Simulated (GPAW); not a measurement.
# BaTiO₃: near-edge structure at the Ti K edge

BaTiO₃ (space group P4mm, No. 99); a = 4.000 Å and c = 4.018 Å. Nearest to the absorbing atom are six O at 1.89 to 2.13 Å. The Ti K edge was computed with LDA in GPAW, from dipole transitions into the empty bands. One of the 10 atoms of the repeated cell carries a full core hole. Each line is drawn as a Gaussian of 0.94 eV full width that widens to 3.5 eV at 25 eV.

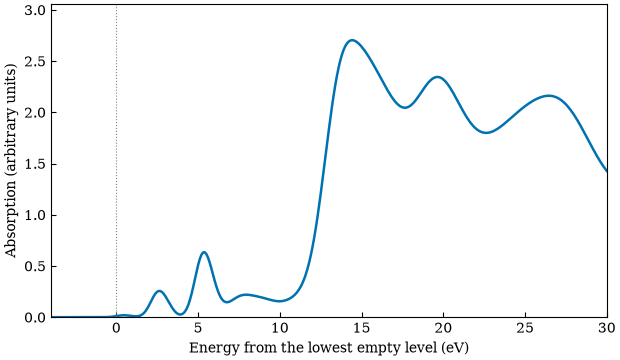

Since the electron starts in a 1s level, only empty states of p character at the Ti atom show. The curve peaks 14.4 eV above the lowest empty level, with others at 2.6 eV, 5.4 eV, 7.9 eV, 19.6 eV and 26.4 eV (9 %, 24 %, 8 %, 87 % and 80 % of its height). The weak maximum at 2.6 eV lies ahead of the main rise: p character mixed into the empty Ti 3d bands. Quadrupole transitions into the 3d states, which add to the pre-edge, are left out. The cell is small for a core hole: its images are 5.7 Å away.

Measured cost of the runs behind these results (GPAW, LDA, BaTiO3, cutoff 500 eV), all on 4 MPI ranks of Arm Neoverse V2, shared host:

| run | atoms | k-mesh | spectrum's k-mesh | empty bands | core hole | wall time |
| --- | --- | --- | --- | --- | --- | --- |
| SCF | 5 | 6×6×6 | – | – | – | 12 s |
| core-level spectrum | 10 | 4×4×4 | 6×6×6 | 90 | FCH | 2.1 min |
